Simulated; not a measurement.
# A series of single points on ZrS

System: ZrS (I4mm, 2 atoms in the cell).
Method: DFT PBE, scalar-relativistic, plane waves, PAW, PAW set soft_1, no spin polarisation.

The 5 runs differ only in the geometry, by a strain of the cell at fixed fractional positions. Against run 3, the strain is εxx = η. The structure derives from an entry of the Crystallography Open Database.

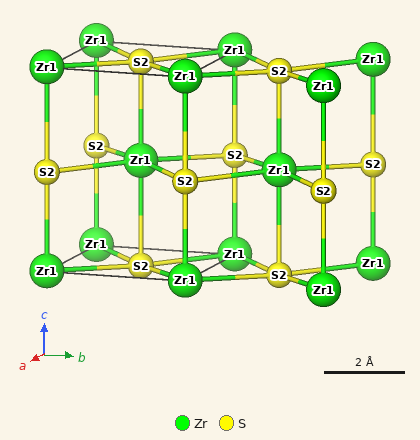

Figure 1. The structure of run 3 (ball-and-stick view of the cell 2 times as large as that of the calculation, set on its symmetry axes, repeated 1 × 2 × 1, seen slightly off an axis; atoms are numbered from 1 in the order of the input).

**Input of run 3**
```yaml
crystal:
  lattice:
    - [0.0, 2.6144917853, 2.6144917853]
    - [2.6144917853, 0.0, 2.6144917853]
    - [2.6144917853, 2.6144917853, 0.0]
  atoms:
    - { symbol: Zr, position: [-0.0040528376, 0.0040528376, 0.0040528376] }
    - { symbol: S, position: [0.5115318779, 0.4884681221, 0.4884681221] }
basis:
  ecutwfc: 420
kpoints:
  mp_grid: { grid: [14, 14, 14] }
hamiltonian:
  xc: pbe
  pseudopotentials: { kind: paw, paw: { folder: soft_1 } }
scf:
  occupations: { method: gaussian, width: 0.15 }
output:
  forces: true
  stress: true
  eigenvalues: true
```

Command:
```bash
dft run input.yaml --threads 1 --pin off --max-ram 2048MiB --backend cpu --events-out ev --progress --plain --runs-dir out
```

Run 2 differs from it as follows:
```diff
-    - [2.6144917853, 0.0, 2.6144917853]
-    - [2.6144917853, 2.6144917853, 0.0]
+    - [2.4923950189, 0.0, 2.6144917853]
+    - [2.4923950189, 2.6144917853, 0.0]
```

**Results, with one run withheld**

```csv
run,strain parameter η (%),"free energy per atom, from the lowest run given (meV)",pressure (GPa)
1,−7.0000,131.57,14.54
2,−4.6700,?,?
3,0.0000,0.00,0.42
4,2.3300,4.78,−2.41
5,4.6700,23.53,−4.59
```

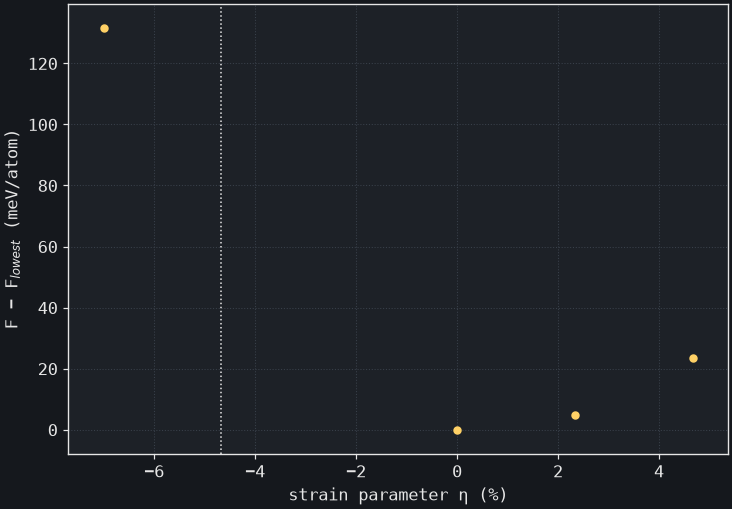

Figure 2. Free energy per atom of the runs given; the dotted line marks run 2.

What should run 2 give?

A quadratic polynomial in the coordinate, fitted to the 4 runs given, misses them by at most 2.59 meV per atom. With x = η − 0.0000, it reads F = 1.7325 − 4.4799 x + 2.0062 x² (meV per atom). At run 2 it gives 66.41 meV per atom, and the run itself gives 55.98. The fit has its minimum at η = 1.1165 %. So low a polynomial doesn't follow these energies more closely.

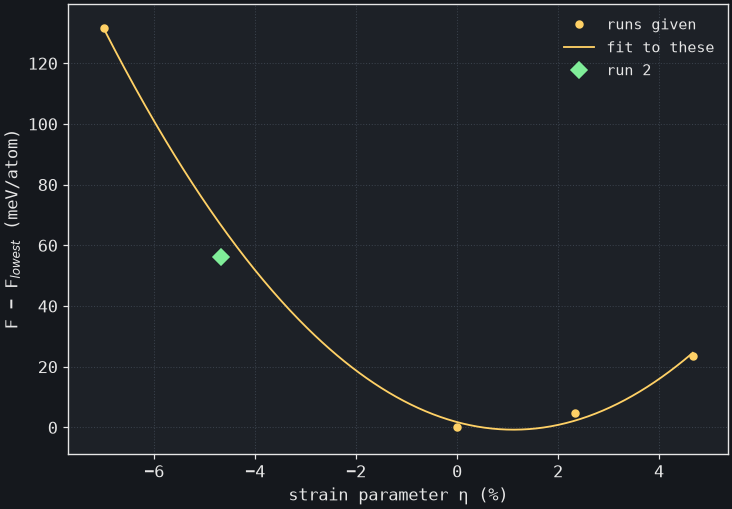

Figure 3. The fit and the withheld run.

**Output, shortened to warnings, some set-up lines, iterations and results (run 2)**
```
Basis set: ecut = 420 eV, 653 PW (Γ), exchange–correlation on 50×50×50 points (8 copies of the dense FFT grid, shifted against one another)
Symmetry: 8 space group operations
k-points: 244 of 2744 (time reversal used)
Initial density: superposition of atomic densities (chi_scale 0.1, normalization cell, long waves kept (reshape's long-wave potential 0.00 eV rms))
[...]
SCF iter   1: F=—  HF=-5088.665560 eV  |F-HF|=—  |Δ(HF+E_count)|=         —  Δρ=2.91e-2  dr2=3.04e-1  ethr=3.10e-3  ⟨swp⟩=6.1  Hψ=44499  notcnv=0
SCF iter   2: F=—  HF=-5088.601062 eV  |F-HF|=—  |Δ(HF+E_count)|=   6.45e-2  Δρ=1.43e-2  dr2=6.26e-2  ethr=1.69e-3  ⟨swp⟩=1.7  Hψ=6378  notcnv=0  defer=313
SCF iter   3: F=—  HF=-5088.584418 eV  |F-HF|=—  |Δ(HF+E_count)|=   1.66e-2  Δρ=2.86e-3  dr2=2.43e-3  ethr=3.48e-4  ⟨swp⟩=2.2  Hψ=4526  notcnv=0  defer=313
SCF iter   4: F=—  HF=-5088.584219 eV  |F-HF|=—  |Δ(HF+E_count)|=   1.99e-4  Δρ=5.65e-4  dr2=1.09e-4  ethr=1.35e-5  ⟨swp⟩=2.4  Hψ=4715  notcnv=0  defer=313
SCF iter   5: F=—  HF=-5088.584236 eV  |F-HF|=—  |Δ(HF+E_count)|=   1.72e-5  Δρ=1.28e-4  dr2=5.17e-6  ethr=6.08e-7  ⟨swp⟩=2.2  Hψ=5257  notcnv=0  defer=313
SCF iter   6: F=—  HF=-5088.584238 eV  |F-HF|=—  |Δ(HF+E_count)|=   1.92e-6  Δρ=2.76e-5  dr2=3.03e-7  ethr=2.87e-8  ⟨swp⟩=2.3  Hψ=4918  notcnv=0  defer=374
SCF iter   7: F=-5088.584238 eV  HF=-5088.584238 eV  |F-HF|=2.21e-10  |Δ(HF+E_count)|=   2.13e-8  Δρ=4.16e-6  dr2=4.92e-9  ethr=5.56e-10  ⟨swp⟩=10.0  Hψ=22145  notcnv=0
SCF 1 converged in 7 iterations: F = -5088.584238 eV  dr2 = 4.92e-9
SCF converged after 7 iterations
Free energy (F): -5088.584238 eV
Harris-Foulkes:  -5088.584238 eV  (|F-HF|=2.21e-10)
Internal energy: -5088.567939 eV  (E = F + TS)
E sigma→0 (E₀):  -5088.576089 eV
Entropy (-TS):   -0.016299 eV (-8.149 meV/atom)
Fermi energy:    15.561044 eV
--- Per-component energies (eV) ---
  E_band       = -55.688160
  E_kinetic    = 430.324468
  E_local      = -650.210386  (includes V_loc(G=0)·N_el)
  E_nonlocal   = 108.996913
  E_hartree    = 215.033880
  E_xc         = -247.196580
  E_vxc        = -270.461605  (∫ρ·V_xc dr)
  E_paw        = -3572.775909  (= ΣΔE_a)
  E_vpaw       = -104.404614  (= ΣTr[D̂ρ^β])
  E_aug_tail   = -0.000024  (compensation charges beyond the density's cutoff)
  E_ewald      = -1372.740300
  E_smearing   = -0.016299  (= −TS)
  E_closure    = -0.000000  (closes the sum)
  Σ components = -5088.584238   (vs F -5088.584238, Δ=0.00e0)
--- Forces (eV/Å), atoms counted from 1 ---
  atom   1  Zr    -0.91760382    -0.00000000     0.00000000
  atom   2  S      0.91757741    -0.00000000     0.00000000
  max |Σ_I F_I| component: 2.64e-5 eV/Å
--- Stress (GPa, compression-positive) ---
       21.963496       0.000000       0.000000
        0.000000       2.061481       0.000000
        0.000000       0.000000       2.061481
  P = ⅓ Tr σ = 8.6955 GPa (86.955 kbar)
```

Run times: 5 timed runs behind this (PBE single point; inputs of 2 atoms) needed 24 to 28 s of wall time each (median 27 s), on one thread of Arm Neoverse N1. The hosts were shared, so the times are rough. The program was a development build.
